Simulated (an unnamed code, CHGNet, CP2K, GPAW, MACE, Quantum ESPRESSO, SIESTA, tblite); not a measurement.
# LaSb (Fm-3m) (64 atoms) in Quantum ESPRESSO

Wanted: Quantum ESPRESSO inputs and outputs for LaSb (Fm-3m) (64 atoms), checked against a plane-wave reference.

Calculated with Quantum ESPRESSO 7.5; the method is named at each step.

## 1. The starting structure

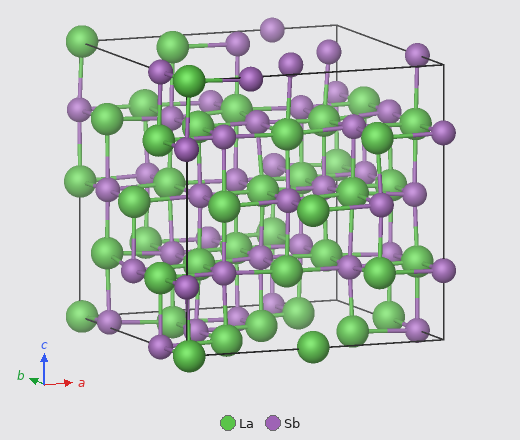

Start, viewed slightly off an axis; lanthanum green, antimony purple. Bonds to atoms that aren't drawn are left out. Some periodic images of atoms are drawn too.

The cell holds 64 atoms: 32 La and 32 Sb. Its edges and angles: a = 12.980 Å, b = 12.980 Å, c = 12.980 Å, α = 90.0°, β = 90.0°, γ = 90.0°. It derives from LaSb (Fm-3m), repeated 2×2×2. LaSb, space group Fm-3m, structure from the Crystallography Open Database, 2 x 2 x 2 conventional cells; every coordinate displaced by a Gaussian of 0.06 Å. Then every atom was moved at random, 0.05 Å r.m.s. a Cartesian component.

The yardstick, on the same geometry:

```
method                                           : Kohn-Sham DFT, PBE, PAW, plane waves (unnamed code); cutoff 420 eV, Γ point, fermi-dirac smearing of 0.05 eV; PAW set soft_2
r.m.s. force component                           : 0.4425 eV/Å
longest force                                    : 1.712 eV/Å
pressure                                         : 2.239 GPa
spacing of highest filled and lowest empty level : 0.2935 eV
SCF cycles                                       : 11
time                                             : 69 s on 4 threads of Arm Neoverse V1, shared host
CPU time                                         : 4.3 min
```

## 2. PBE, sssp-1.3.0-efficiency, 60/480 Ry

Method: Kohn-Sham DFT, PBE, SSSP efficiency 1.3.0 pseudopotentials, plane waves.

Input file pw.in:

```
&control
  calculation = 'scf'
  pseudo_dir = './pseudo'
  outdir = './tmp'
  disk_io = 'none'
  tprnfor = .true.
  tstress = .true.
/
&system
  ibrav = 0
  nat = 64
  ntyp = 2
  ecutwfc = 60
  ecutrho = 480
  nosym = .true.
  occupations = 'smearing'
  smearing = 'fd'
  degauss = 0.003675
/
&electrons
  conv_thr = 3.2e-07
  electron_maxstep = 100
  mixing_beta = 0.2
  mixing_mode = 'local-TF'
  diagonalization = 'david'
/
ATOMIC_SPECIES
La 138.905 La.upf
Sb 121.760 Sb.upf
CELL_PARAMETERS angstrom
12.98000 0.00000 0.00000
0.00000 12.98000 0.00000
0.00000 0.00000 12.98000
ATOMIC_POSITIONS crystal
La 0.00869 0.99973 0.00027
La 0.99906 0.24522 0.24937
La 0.25491 0.99556 0.25498
La 0.25802 0.25019 0.00599
Sb 0.25102 0.00658 0.99197
Sb 0.00049 0.24747 0.99834
Sb 0.00152 0.00576 0.25056
Sb 0.24712 0.24835 0.25173
La 0.99859 0.99270 0.49313
La 0.99883 0.26039 0.74756
La 0.25158 0.99593 0.75390
La 0.24784 0.24471 0.49464
Sb 0.26234 0.99452 0.50063
Sb 0.99144 0.25307 0.49255
Sb 0.99742 0.99809 0.75283
Sb 0.24872 0.25287 0.74621
La 0.99449 0.50014 0.01108
La 0.00447 0.75575 0.26591
La 0.25549 0.49925 0.24763
La 0.25662 0.74747 0.00126
Sb 0.24165 0.49613 0.00619
Sb 0.01088 0.74975 0.01559
Sb 0.99814 0.49536 0.23947
Sb 0.25196 0.74101 0.25240
La 0.00242 0.49751 0.49021
La 0.99958 0.74332 0.75549
La 0.24852 0.49123 0.74863
La 0.24783 0.75930 0.50401
Sb 0.25769 0.49267 0.49780
Sb 0.00266 0.74528 0.49825
Sb 0.99574 0.49980 0.75741
Sb 0.25036 0.74673 0.74314
La 0.49287 0.00351 0.00324
La 0.49082 0.24653 0.24444
La 0.75026 0.00041 0.25779
La 0.74706 0.24365 0.01042
Sb 0.74672 0.99347 0.99832
Sb 0.50772 0.24792 0.99388
Sb 0.49674 0.99385 0.25428
Sb 0.74045 0.25829 0.24203
La 0.49794 0.01475 0.49759
La 0.49821 0.25897 0.74047
La 0.74608 0.01077 0.74711
La 0.75272 0.25737 0.51147
Sb 0.75783 0.00246 0.50434
Sb 0.49597 0.24237 0.50162
Sb 0.50649 0.99149 0.74952
Sb 0.75293 0.24812 0.75426
La 0.50020 0.50504 0.00786
La 0.50671 0.75468 0.25452
La 0.75254 0.50271 0.24954
La 0.74360 0.74186 0.00504
Sb 0.76303 0.50383 0.98841
Sb 0.50838 0.74488 0.99783
Sb 0.49983 0.50990 0.25606
Sb 0.75398 0.74469 0.24896
[... 4 atom lines left out ...]
Sb 0.74456 0.50620 0.49654
Sb 0.49797 0.74063 0.50304
Sb 0.48433 0.50528 0.74858
Sb 0.75757 0.75031 0.75086
K_POINTS gamma
```

Run with:

```console
> OMP_NUM_THREADS=1 mpirun -np 4 pw.x -in pw.in > output.txt
```

The log of the run:

```text
Program PWSCF
     gamma-point specific algorithms are used
     one sub-group per band group will be used
     scalapack distributed-memory algorithm (size of sub-group:  2*  2 procs)
     Parallelization info
     sticks:   dense  smooth     PW     G-vecs:    dense   smooth      PW
     Min        5746    2876    717               655313   231744   28982
     Max        5748    2880    722               655320   231748   28986
     Sum       22989   11513   2877              2621271   926985  115937
     bravais-lattice index     =            0
     lattice parameter (alat)  =      24.5286  a.u.
     unit-cell volume          =   14757.7680 (a.u.)^3
     number of atoms/cell      =           64
     number of atomic types    =            2
     number of electrons       =       832.00
     number of Kohn-Sham states=          499
     kinetic-energy cutoff     =      60.0000  Ry
     charge density cutoff     =     480.0000  Ry
     scf convergence threshold =      3.2E-07
     mixing beta               =       0.2000
     number of iterations used =            8  local-TF  mixing
     Exchange-correlation=  SLA  PW   PBX  PBC
                           (   1   4   3   4   0   0   0)
     crystal axes: (cart. coord. in units of alat)
               a(1) = (   1.000000   0.000000   0.000000 )
               a(2) = (   0.000000   1.000000   0.000000 )
               a(3) = (   0.000000   0.000000   1.000000 )
     reciprocal axes: (cart. coord. in units 2 pi/alat)
               b(1) = (  1.000000  0.000000  0.000000 )
               b(2) = (  0.000000  1.000000  0.000000 )
               b(3) = (  0.000000  0.000000  1.000000 )
     PseudoPot. # 1 for La:
     Pseudo is Projector augmented-wave + core cor, Zval = 11.0
     PseudoPot. # 2 for Sb:
     Pseudo is Ultrasoft + core correction, Zval = 15.0
     atomic species   valence    mass     pseudopotential
     La               11.00   138.90500     La( 1.00)
     Sb               15.00   121.76000     Sb( 1.00)
     No symmetry found
   Cartesian axes
     number of k points=     1  Fermi-Dirac smearing, width (Ry)=  0.0037
                       cart. coord. in units 2pi/alat
        k(    1) = (   0.0000000   0.0000000   0.0000000), wk =   2.0000000
     Dense  grid:  1310636 G-vectors     FFT dimensions: ( 180, 180, 180)
     Smooth grid:   463493 G-vectors     FFT dimensions: ( 125, 125, 125)
     Initial potential from superposition of free atoms
     starting charge     799.7266, renormalised to     832.0000
     negative rho (up, down):  2.334E-03 0.000E+00
     Starting wfcs are 1312 randomized atomic wfcs
     Self-consistent Calculation
     iteration #  1     ecut=    60.00 Ry     beta= 0.20
     negative rho (up, down):  2.768E-03 0.000E+00
     total energy              =  -20590.08786983 Ry
     estimated scf accuracy    <      10.26805878 Ry
     iteration #  2     ecut=    60.00 Ry     beta= 0.20
     negative rho (up, down):  8.788E-03 0.000E+00
     total energy              =  -20584.67906890 Ry
     estimated scf accuracy    <       9.29970496 Ry
     iteration #  3     ecut=    60.00 Ry     beta= 0.20
     negative rho (up, down):  7.844E-03 0.000E+00
     total energy              =  -20586.93027420 Ry
     estimated scf accuracy    <       0.28695896 Ry
     iteration #  4     ecut=    60.00 Ry     beta= 0.20
     negative rho (up, down):  7.569E-03 0.000E+00
     total energy              =  -20587.19715249 Ry
     estimated scf accuracy    <       0.25997884 Ry
     iteration #  5     ecut=    60.00 Ry     beta= 0.20
     negative rho (up, down):  8.381E-03 0.000E+00
     total energy              =  -20587.05828364 Ry
     estimated scf accuracy    <       0.26409724 Ry
     iteration #  6     ecut=    60.00 Ry     beta= 0.20
[...]
total energy              =  -20587.09110520 Ry
     estimated scf accuracy    <       0.00982096 Ry
[...]
c_bands:  3 eigenvalues not converged
[...]
total energy              =  -20587.09598883 Ry
[...]
iteration # 15     ecut=    60.00 Ry     beta= 0.20
[...]
total energy              =  -20587.09599053 Ry
     estimated scf accuracy    <       0.00000056 Ry
     iteration # 16     ecut=    60.00 Ry     beta= 0.20
[...]
total energy              =  -20587.09599115 Ry
     estimated scf accuracy    <       0.00000058 Ry
     iteration # 17     ecut=    60.00 Ry     beta= 0.20
     negative rho (up, down):  4.729E-03 0.000E+00
     End of self-consistent calculation
          k = 0.0000 0.0000 0.0000 ( 57969 PWs)   bands (ev):
   -22.9036 -22.8766 -22.8722 -22.8631 -22.8314 -22.8290 -22.8195 -22.8164
   -22.8080 -22.7874 -22.7776 -22.7744 -22.7692 -22.7458 -22.7391 -22.7237
   -22.7003 -22.6940 -22.6820 -22.6777 -22.6643 -22.6613 -22.6560 -22.6440
   -22.6382 -22.6255 -22.6134 -22.6013 -22.5969 -22.5951 -22.5702 -22.4533
   -18.0905 -18.0811 -18.0731 -18.0667 -18.0515 -18.0498 -18.0470 -18.0370
   -18.0366 -18.0357 -18.0347 -18.0326 -18.0299 -18.0234 -18.0214 -18.0188
[...]
11.8375  11.8440  11.8489  11.8508  11.8587  11.8606  11.8619  11.8627
    11.8656  11.8749  11.8801  11.8839  11.8842  11.8880  11.8890  11.8947
    11.8970  11.8987  11.8995  11.9044  11.9079  11.9108  11.9130  11.9172
    11.9215  11.9253  11.9295
     the Fermi energy is     9.8022 ev
!    total energy              =  -20587.09599170 Ry
     estimated scf accuracy    <       0.00000026 Ry
     smearing contrib. (-TS)   =      -0.00862547 Ry
     internal energy E=F+TS    =  -20587.08736622 Ry
     The total energy is F=E-TS. E is the sum of the following terms:
     one-electron contribution =   -3087.08574203 Ry
     hartree contribution      =    1995.90421227 Ry
     xc contribution           =   -1832.65412278 Ry
     ewald contribution        =   -5067.65776071 Ry
     one-center paw contrib.   =  -12595.59395298 Ry
     convergence has been achieved in  17 iterations
     negative rho (up, down):  4.729E-03 0.000E+00
     Forces acting on atoms (cartesian axes, Ry/au):
     atom    1 type  1   force =    -0.03071875   -0.00319686    0.00105696
     atom    2 type  1   force =    -0.00624979    0.01637854   -0.00586641
     atom    3 type  1   force =    -0.01403647   -0.00293377   -0.01547316
     atom    4 type  1   force =    -0.01453297    0.00321113   -0.01194527
     atom    5 type  2   force =     0.00096088   -0.01693010    0.02590473
     atom    6 type  2   force =     0.00740217    0.00228718   -0.00123336
[...]
atom   62 type  2   force =     0.01073947    0.01348969    0.00412216
     atom   63 type  2   force =     0.02753982   -0.01053191    0.01536143
     atom   64 type  2   force =    -0.01211464    0.00296222   -0.01032859
     Total force =     0.239839     Total SCF correction =     0.001130
     Computing stress (Cartesian axis) and pressure
     negative rho (up, down):  4.729E-03 0.000E+00
          total   stress  (Ry/bohr**3)                   (kbar)     P=       22.58
   0.00014959   0.00000213   0.00000114           22.01        0.31        0.17
   0.00000213   0.00015617   0.00000128            0.31       22.97        0.19
   0.00000114   0.00000128   0.00015467            0.17        0.19       22.75
     Message from routine punch:
     Nothing written, as per user request (disk_io='none')
```

Banners, paths, timers and routine set-up lines are dropped from the logs unmarked, and long logs keep their key lines alone; longer cuts are marked.

Compared with the plane-wave run:

```
r.m.s. force component                  : 0.445 eV/Å
r.m.s. difference of force components   : 2.923 meV/Å
longest difference of force vectors     : 10.23 meV/Å
force difference over r.m.s. force      : 0.6605 %
slope of forces against the reference's : 1.006
correlation of force components         : 1
pressure                                : 2.258 GPa
pressure difference                     : 0.019 GPa
```

Length of the force difference by element (eV/Å):

```tsv
element	atoms	mean	most
La	32	0.0034	0.0092
Sb	32	0.0056	0.010
```

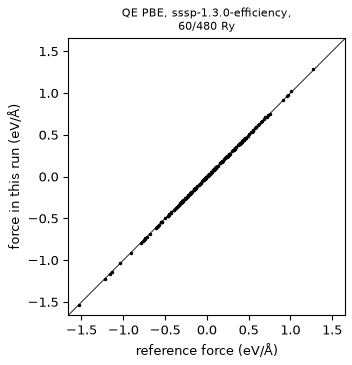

Force components against those of the reference; the line marks equality.

A closer look about La41, which bears the longest force: 9 atoms, nearest first, numbered in the order of the input, with positions taken from that point.

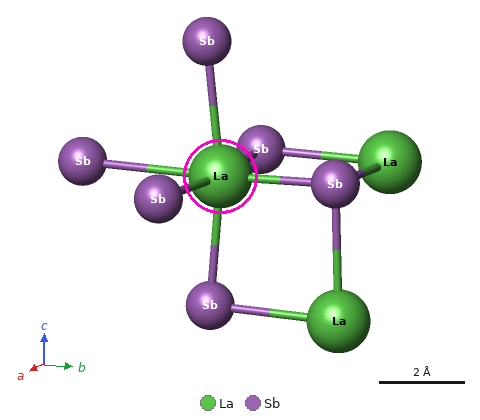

The atoms of the table, within 4.5 Å (arrows a, b, c point along x, y, z); some may hide others; the central atom is ringed.

```tsv
atom	x	y	z	distance (Å)	bonds	Fx	Fy	Fz (eV/Å)
La41	0.00	0.00	0.00	0.00	6	0.74	-1.54	0.23
Sb46	-0.03	2.95	0.05	2.96	6	0.27	1.02	-0.50
Sb13	-3.06	-0.26	0.04	3.07	6	-0.72	0.59	0.16
Sb39	-0.02	-0.27	-3.16	3.17	6	0.41	0.47	-0.19
Sb47	0.11	-0.30	3.27	3.29	6	-0.59	0.34	0.10
Sb45	3.37	-0.16	0.09	3.38	6	-0.47	-0.08	-0.28
Sb62	0.00	-3.56	0.07	3.56	6	0.28	0.35	0.11
La12	-3.25	2.98	-0.04	4.41	6	-0.31	0.09	0.51
La34	-0.09	3.01	-3.29	4.46	6	0.54	0.39	0.26
```

Forces lie 0.66 % from the reference's.

## 3. Outcome

- force difference from the reference: QE PBE, sssp-1.3.0-efficiency, 60/480 Ry, 0.66 %

PBE on plane waves or a grid with other potentials, cutoffs or grids differs from the reference by 0.66 % (QE PBE, sssp-1.3.0-efficiency, 60/480 Ry) of the r.m.s. force; this holds the reference's own error, so differences of a few per cent don't tell which side is nearer the exact PBE result (QE's 60 Ry are 816 eV, against the reference's 420 eV). The reference's pressure of 2.2 GPa belongs to a cell and atoms that aren't relaxed at this level. The electronic-structure runs sample only Γ, in a cell whose shortest periodic width is 13 Å. Spin–orbit coupling is left out, which matters for the levels of the heavy elements.

[Also dropped from logs without a mark: logging warnings of Python, and SIESTA's first energy breakdown and zero terms.]

[Logs are printed without paths, hosts, clocks, repeated set-up lines and the standing remarks that a program may print on its own settings, such as how far it seeks lower states.]

[Hosts, paths, dates, database ids (printed as entryN), source tags and the programs' standing remarks are cut or masked in the printed files.]
